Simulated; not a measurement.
Single-point calculation of CdPd

The run: single-point calculation of CdPd (P4/mmm, 2 atoms in the cell). Method and program: DFT r2SCAN, scalar-relativistic, plane waves, PAW, no spin polarisation.

The structure derives from an entry of the Crystallography Open Database. It belongs to a series of runs on one base structure; here: states of the whole zone by energy, transport at constant relaxation time. Figures and captions count atoms from 1; the log counts them from 0 in places.

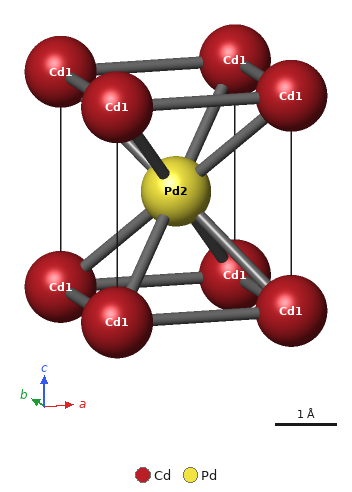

Fig. 1: The input geometry (ball-and-stick view of the cell of the calculation, seen slightly off an axis; atoms are numbered from 1 in the order of the input). An atom can appear more than once, as a periodic image.

**The input**
```yaml
crystal:
  lattice:
    - [3.0276012265, 0.0, 0.0]
    - [0.0, 3.0276012265, 0.0]
    - [0.0, 0.0, 3.6310014709]
  atoms:
    - { symbol: Cd, position: [0.0, 0.0, 0.0] }
    - { symbol: Pd, position: [0.5, 0.5, 0.5] }
basis:
  ecutwfc: 500
  ecutrho_ratio: 4
kpoints:
  mp_grid: { grid: [12, 12, 10] }
hamiltonian:
  xc: r2scan
scf:
  occupations: { method: gaussian, width: 0.05 }
output:
  forces: true
  stress: true
  eigenvalues: true
  states_by_energy: { minimum_broadening: 0.025 }
```

Command:
```bash
dft run input.yaml --threads 4 --pin off --max-ram 9216MiB --backend cpu --events-out ev --progress --plain --runs-dir out
```

**The program's output**
```
Engine: dft, aarch64-unknown-linux-gnu
Pseudopotentials: kind: paw
Pseudopotential: Cd, paw, valence charge 20, recommended cutoff 500 eV (meta_gga), Cd.paw
Pseudopotential: Pd, paw, valence charge 18, recommended cutoff 500 eV (meta_gga), Pd.paw
Functional definition: r2SCAN
  parameter k0 = 0.174
  parameter k1 = 0.065
  parameter a1 = 4.9479
  exchange = r2scan_x(k0 = k0, k1 = k1, a1 = a1)
  correlation = r2scan_c
Crystal: 2 atoms, lattice volume = 33.283 Å³
Basis set: ecut = 500 eV, 861 PW (Γ), exchange–correlation on 96×96×108 points (64 copies of the dense FFT grid, shifted against one another)
Bands: 23, of which v1, the nominal top of the filled ones, is band 19 counted from 1 (18 counted from 0)
Symmetry: 16 space group operations
Space group: P4/mmm (ITA 123), of the structure as read, at distance tolerance 3.2e-5 Å
k-points: 168 of 1440
Non-local potential: Cd, projectors of the file, l = 0: 3, l = 1: 2, l = 2: 2, l = 3: 1
Non-local potential: Pd, projectors of the file, l = 0: 2, l = 1: 2, l = 2: 2, l = 3: 1
PAW form: soft (Blöchl's): semilocal exchange-correlation on the pseudo side does not see the compensation charge
PAW frozen core: Cd, regenerated for the run's functional (the file was generated under x = pbe(κ = 0.804, μ = 0.2195149727645171), c = pbe(β = 0.06672455060314922))
PAW frozen core: Pd, regenerated for the run's functional (the file was generated under x = pbe(κ = 0.804, μ = 0.2195149727645171), c = pbe(β = 0.06672455060314922))
PAW one-centre angular grid: Cd, 590 points (default); XC on 160 Gauss nodes
PAW one-centre angular grid: Pd, 590 points (default); XC on 160 Gauss nodes
Initial density: superposition of atomic densities (neutral atoms: chi_scale 0, normalization atom), corrected by the library's trained network
Initial wavefunctions: pseudopotential atomic-orbital guess
Functional: x = r2scan, c = r2scan; τ floored in thin density (d = 2e-4 eV/Å³)
SCF iter   1: F=—  HF=-15254.844113 eV  |F-HF|=—  |Δ(HF+E_count)|=         —  Δρ=1.26e-2  dr2=3.92e-2  dr2_τ=1.42e-2  ethr=1.77e-3  ⟨swp⟩=5.6  Hψ=15743  notcnv=0
preconditioner: auto → none  [insulator: Δε(μ)=0.063 eV  Ē_g=12.675 eV  σ=0.050 eV  W_gap=0.60  n_scr=14 (ndim 8)  ℏωp=30.2 eV  f_vac=0.000  D(μ)=0.24/eV (n_scr^D=0)  ε∞_Penn≈6.7]
SCF iter   2: F=—  HF=-15254.859299 eV  |F-HF|=—  |Δ(HF+E_count)|=   1.52e-2  Δρ=1.06e-2  dr2=3.24e-2  dr2_τ=2.87e-3  ethr=1.03e-4  ⟨swp⟩=2.0  Hψ=6771  notcnv=0  defer=28
SCF iter   3: F=—  HF=-15254.853002 eV  |F-HF|=—  |Δ(HF+E_count)|=   6.30e-3  Δρ=4.11e-3  dr2=2.88e-3  dr2_τ=3.34e-4  ethr=8.51e-5  ⟨swp⟩=2.0  Hψ=5370  notcnv=0  defer=28
SCF iter   4: F=—  HF=-15254.852612 eV  |F-HF|=—  |Δ(HF+E_count)|=   3.90e-4  Δρ=1.19e-3  dr2=2.47e-4  dr2_τ=1.31e-5  ethr=7.59e-6  ⟨swp⟩=1.5  Hψ=5178  notcnv=0  defer=27
SCF iter   5: F=—  HF=-15254.852583 eV  |F-HF|=—  |Δ(HF+E_count)|=   2.82e-5  Δρ=2.77e-4  dr2=1.06e-5  dr2_τ=1.81e-6  ethr=6.51e-7  ⟨swp⟩=2.3  Hψ=5481  notcnv=0  defer=26
SCF iter   6: F=—  HF=-15254.852584 eV  |F-HF|=—  |Δ(HF+E_count)|=   5.72e-8  Δρ=7.58e-5  dr2=1.15e-6  dr2_τ=1.08e-7  ethr=2.79e-8  ⟨swp⟩=2.2  Hψ=6087  notcnv=0  defer=26
SCF iter   7: F=—  HF=-15254.852584 eV  |F-HF|=—  |Δ(HF+E_count)|=   6.90e-7  Δρ=3.85e-5  dr2=4.03e-7  dr2_τ=1.12e-8  ethr=3.02e-9  ⟨swp⟩=2.0  Hψ=4969  notcnv=0  defer=26
SCF iter   8: F=-15254.852584 eV  HF=-15254.852584 eV  |F-HF|=1.31e-8  |Δ(HF+E_count)|=   5.38e-8  Δρ=1.14e-5  dr2=3.52e-8  dr2_τ=9.01e-10  ethr=2.63e-10  ⟨swp⟩=2.8  Hψ=12953  notcnv=0
SCF 1 converged in 8 iterations: F = -15254.852584 eV  dr2 = 3.52e-8
  greatest PAW one-centre occupation: 1.003 electrons in one spin orbital (limit 2), on the Pd atom at site 1 (counted from 0), in its partial waves of l = 0
```

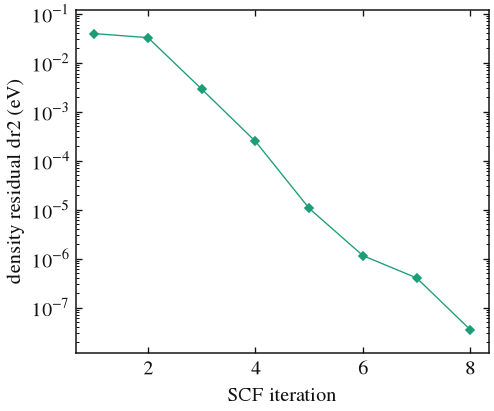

Fig. 2: Convergence of the self-consistent field: density residual dr2 against the SCF iteration. The residual falls at every step.

```
NSCF: frozen V_eff on 8 k-points
SCF converged after 8 iterations
Free energy (F): -15254.852584 eV
Harris-Foulkes:  -15254.852584 eV  (|F-HF|=1.31e-8)
Internal energy: -15254.852279 eV  (E = F + TS)
E sigma→0 (E₀):  -15254.852432 eV
Entropy (-TS):   -0.000305 eV (-0.152 meV/atom)
Fermi energy:    18.517734 eV
--- Per-component energies (eV) ---
  E_band       = -518.473402
  E_kinetic    = 1023.577097
  E_local      = -4424.502077  (includes V_loc(G=0)·N_el)
  E_nonlocal   = 251.219887
  E_hartree    = 1992.537779
  E_xc         = -330.299967
  E_vxc        = -481.029869  (∫ρ·V_xc dr)
  E_paw        = -7877.354986  (= ΣΔE_a)
  E_vpaw       = -907.530694  (= ΣTr[D̂ρ^β])
  E_aug_tail   = 0.000118  (compensation charges beyond the density's cutoff)
  E_vtau       = 34.709661  (kinetic-family band-sum trace: ∫τ·v_τ [+ j·A + Jᵃ·Aᵃ] dr)
  E_ewald      = -5889.013274
  E_core_change = -1.016857  (= ΣΔE_core)
  E_smearing   = -0.000305  (= −TS)
  E_closure    = 0.000000  (closes the sum)
  Σ components = -15254.852584   (vs F -15254.852584, Δ=0.00e0)
--- Forces (eV/Å), atoms counted from 1 ---
  atom   1  Cd    -0.00000000     0.00000000     0.00000000
  atom   2  Pd     0.00000000     0.00000000     0.00000000
  max |Σ_I F_I| component: 3.16e-30 eV/Å
--- Stress (GPa, compression-positive) ---
        1.957726       0.000000       0.000000
        0.000000       1.957726       0.000000
        0.000000       0.000000       2.205522
  P = ⅓ Tr σ = 2.0403 GPa (20.403 kbar)
--- Band table (eV; the first three rows and the last of 168) ---
  k-point 0: bands = ["-87.1846", "-68.2795", "-47.3250", "-47.3250", "-47.2969", "-33.2304", "-33.1508", "-33.1508", "8.4569", "8.6536", "9.5280", "9.5280", "9.5509", "9.7639", "14.6531", "15.0171", "16.4871", "16.4871", "16.7605", "21.7409", "26.9905", "26.9905", "28.0925"]
  k-point 1: bands = ["-87.1845", "-68.2795", "-47.3250", "-47.3250", "-47.2971", "-33.2313", "-33.1507", "-33.1507", "8.4696", "8.6840", "9.5310", "9.5310", "9.6991", "9.7682", "14.6284", "14.9909", "16.4162", "16.4162", "16.7505", "20.9371", "27.2546", "27.2546", "29.0975"]
  k-point 2: bands = ["-87.1846", "-68.2795", "-47.3249", "-47.3249", "-47.2976", "-33.2340", "-33.1508", "-33.1508", "8.5034", "8.7642", "9.5390", "9.5390", "9.7795", "10.1388", "14.5631", "14.8886", "16.2379", "16.2379", "16.7243", "19.3529", "28.0088", "28.0088", "31.2554"]
  k-point 167: bands = ["-87.1811", "-68.2688", "-47.3529", "-47.3529", "-47.2941", "-33.2255", "-33.2255", "-33.2253", "8.7135", "9.0059", "9.0059", "9.9023", "10.2109", "13.8365", "14.1056", "14.1056", "16.5927", "17.4374", "22.6568", "24.2442", "24.2442", "24.3489", "24.3489"]
```

**Summary**

- outcome: converged
- space group (tolerance 0.01 Å): P4/mmm (123)
- electrons treated: 38
- free energy: −15254.8526 eV
- Fermi energy: 18.518 eV
- gap on the k-point mesh: none (metallic)
- pressure: 2.04 GPa
- largest force (length of the vector): under 0.001 eV/Å
- hardware: 4 threads of Arm Neoverse V1, 24 GiB of memory available, shared host
- wall time: 5.4 min (CPU time 21 min)
- peak memory: 0.87 GiB
